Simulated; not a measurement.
Single-point calculation of LiH

System: LiH (2 atoms in the cell).
Method: DFT, PBE, dispersion d3bj, plane waves, PAW, no spin polarisation.

The structure derives from an entry of the Crystallography Open Database. Figures and captions count atoms from 1; the log counts them from 0 in places.

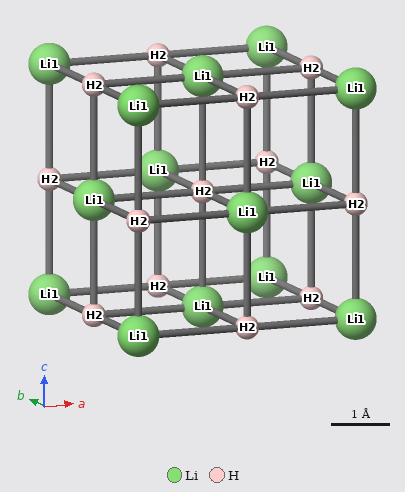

*The input geometry (ball-and-stick view of the cell 4 times as large as that of the calculation, set on its symmetry axes, seen slightly off an axis; atoms are numbered from 1 in the order of the input).*

Near neighbours in the crystal (not all of them lie inside the picture): Li has 6 H at 2.04 Å; H has 6 Li at 2.04 Å.

Input file:
```yaml
crystal:
  lattice:
    - [0.0, 2.03675, 2.03675]
    - [2.03675, 0.0, 2.03675]
    - [2.03675, 2.03675, 0.0]
  atoms:
    - { symbol: Li, position: [0.0, 0.0, 0.0] }
    - { symbol: H, position: [0.5, 0.5, 0.5] }
basis:
  ecutwfc: 420
kpoints:
  mp_grid: { grid: [10, 10, 10] }
hamiltonian:
  xc: pbe
  dispersion: d3bj
scf:
  occupations: { method: gaussian, width: 0.02 }
output:
  forces: true
  eigenvalues: true
  stress: true
```

Hardware: 1 thread of Arm Neoverse V2, 24 GiB of memory available, shared host.

Command:
```bash
dft run input.yaml --threads 1 --pin off --max-ram 2560MiB --backend cpu --events-out ev --progress --plain --runs-dir out
```

What the program printed:
```
Engine: dft, aarch64-unknown-linux-gnu
Pseudopotentials: kind: paw
Pseudopotential: Li, paw, valence charge 3, recommended cutoff 420 eV (normal), Li.paw
Pseudopotential: H, paw, valence charge 1, recommended cutoff 420 eV (normal), H.paw
Functional definition: PBE
  parameter kappa = 0.804
  parameter beta = 0.06672455060314922
  exchange = pbe_x(kappa = kappa, mu = beta*pi^2/3)
  correlation = pbe_c(beta = beta)
Crystal: 2 atoms, lattice volume = 16.898 Å³
Basis set: ecut = 420 eV, 331 PW (Γ), exchange–correlation on 40×40×40 points (8 copies of the dense FFT grid, shifted against one another)
Bands: 6, of which v1, the nominal top of the filled ones, is band 2 counted from 1 (1 counted from 0)
Symmetry: 48 space group operations
Space group: Fm-3m (ITA 225), of the structure as read, at distance tolerance 2.6e-5 Å
k-points: 47 of 1000
Non-local potential: Li, projectors of the file, l = 0: 3, l = 1: 2, l = 2: 1
Non-local potential: H, projectors of the file, l = 0: 2, l = 1: 1
PAW form: soft (Blöchl's): semilocal exchange-correlation on the pseudo side does not see the compensation charge
PAW one-centre angular grid: Li, 110 points (default); XC on 64 Gauss nodes
PAW one-centre angular grid: H, 110 points (default); XC on 64 Gauss nodes
Initial density: superposition of atomic densities (neutral atoms: chi_scale 0, normalization atom), corrected by the library's trained network
Initial wavefunctions: pseudopotential atomic-orbital guess
Functional: x = pbe(κ = 0.804, μ = 0.2195149727645171), c = pbe(β = 0.06672455060314922)
SCF iter   1: F=—  HF=-221.703195 eV  |F-HF|=—  |Δ(HF+E_count)|=         —  Δρ=9.15e-4  dr2=6.97e-5  ethr=1.77e-3  ⟨swp⟩=5.3  Hψ=2311  notcnv=0
preconditioner: auto → none  [insulator: Δε(μ)=3.006 eV  Ē_g=13.716 eV  σ=0.020 eV  W_gap=1.00  n_scr=0 (ndim 8)  ℏωp=12.8 eV  f_vac=0.000  D(μ)=0.00/eV (n_scr^D=0)  ε∞_Penn≈1.9]
SCF iter   2: F=—  HF=-221.703219 eV  |F-HF|=—  |Δ(HF+E_count)|=   2.34e-5  Δρ=3.91e-4  dr2=1.13e-5  ethr=1.74e-6  ⟨swp⟩=1.8  Hψ=695  notcnv=0
SCF iter   3: F=—  HF=-221.703235 eV  |F-HF|=—  |Δ(HF+E_count)|=   1.66e-5  Δρ=5.67e-5  dr2=3.81e-7  ethr=2.83e-7  ⟨swp⟩=2.0  Hψ=329  notcnv=0
iter 4 did not close the SCF: its close was put off for the readings that it lacked (scf_convergence_deferred on its scf_iter line)
SCF iter   4: F=-221.703236 eV  HF=-221.703236 eV  |F-HF|=7.36e-9  |Δ(HF+E_count)|=   7.33e-7  Δρ=9.98e-6  dr2=1.19e-8  ethr=9.53e-9  ⟨swp⟩=2.0  Hψ=329  notcnv=0
iter 5 did not close the SCF: its close was put off for the readings that it lacked (scf_convergence_deferred on its scf_iter line)
SCF iter   5: F=-221.703236 eV  HF=-221.703236 eV  |F-HF|=2.63e-11  |Δ(HF+E_count)|=   4.38e-9  Δρ=1.55e-6  dr2=2.09e-10  ethr=2.97e-10  ⟨swp⟩=1.8  Hψ=345  notcnv=0
SCF iter   6: F=-221.703236 eV  HF=-221.703236 eV  |F-HF|=4.55e-13  |Δ(HF+E_count)|=  5.06e-11  Δρ=1.28e-7  dr2=2.84e-12  ethr=5.23e-12  ⟨swp⟩=1.0  Hψ=769  notcnv=0
SCF 1 converged in 6 iterations: F = -221.703236 eV  dr2 = 2.84e-12
  greatest PAW one-centre occupation: 1.000 electrons in one spin orbital (limit 2), on the Li atom at site 0 (counted from 0), in its partial waves of l = 0
```

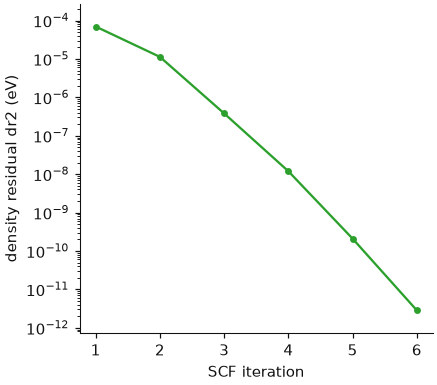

*Convergence of the self-consistent field: density residual dr2 against the SCF iteration.*

The residual falls at every step.

```
SCF converged after 6 iterations
Free energy (F): -221.703236 eV
Harris-Foulkes:  -221.703236 eV  (|F-HF|=4.55e-13)
Internal energy: -221.703236 eV  (E = F + TS)
E sigma→0 (E₀):  -221.703236 eV
Fermi energy:    1.994315 eV
--- Per-component energies (eV) ---
  E_band       = -91.087056
  E_kinetic    = 35.604273
  E_local      = -126.380211  (includes V_loc(G=0)·N_el)
  E_nonlocal   = -31.778891
  E_hartree    = 35.368368
  E_xc         = -20.073249
  E_vxc        = -25.907103  (∫ρ·V_xc dr)
  E_paw        = -21.533751  (= ΣΔE_a)
  E_vpaw       = -13.360832  (= ΣTr[D̂ρ^β])
  E_aug_tail   = -0.001031  (compensation charges beyond the density's cutoff)
  E_ewald      = -92.592916
  E_disp       = -0.315827  (pairwise vdW)
  E_smearing   = -0.000000  (= −TS)
  E_closure    = -0.000000  (closes the sum)
  Σ components = -221.703236   (vs F -221.703236, Δ=0.00e0)
--- Forces (eV/Å), atoms counted from 1 ---
  atom   1  Li    -0.00000000     0.00000000     0.00000000
  atom   2  H      0.00000000    -0.00000000     0.00000000
  max |Σ_I F_I| component: 1.02e-30 eV/Å
--- Stress (GPa, compression-positive) ---
       -4.726228      -0.000000       0.000000
        0.000000      -4.726228       0.000000
       -0.000000       0.000000      -4.726228
  P = ⅓ Tr σ = -4.7262 GPa (-47.262 kbar)
--- Band table (eV; the first three rows and the last of 47) ---
  k-point 0: bands = ["-43.8334", "-4.7739", "15.9629", "17.8813", "17.8813", "17.8813"]
  k-point 1: bands = ["-43.8297", "-4.5997", "14.6159", "16.8762", "17.5122", "17.5122"]
  k-point 2: bands = ["-43.8201", "-4.0900", "11.5250", "15.6231", "16.9127", "16.9127"]
  k-point 46: bands = ["-43.7830", "0.2988", "4.9235", "6.6798", "11.8031", "17.5355"]
```

Results in brief:

- outcome: converged
- space group (tolerance 0.01 Å): Fm-3m (225)
- electrons treated: 4
- free energy: −221.7032 eV
- Fermi energy: 1.994 eV
- gap on the k-point mesh: 3.02 eV
- pressure: −4.73 GPa
- largest force (length of the vector): under 0.001 eV/Å
- peak memory: 0.24 GiB

Remarks:

Settings chosen away from the usual ones: hamiltonian.dispersion set to d3bj.

The run behind this (2 atoms in its input) took 0.44 s on one thread of Arm Neoverse V2. The machine was shared, so the time is rough. The program was a development build.
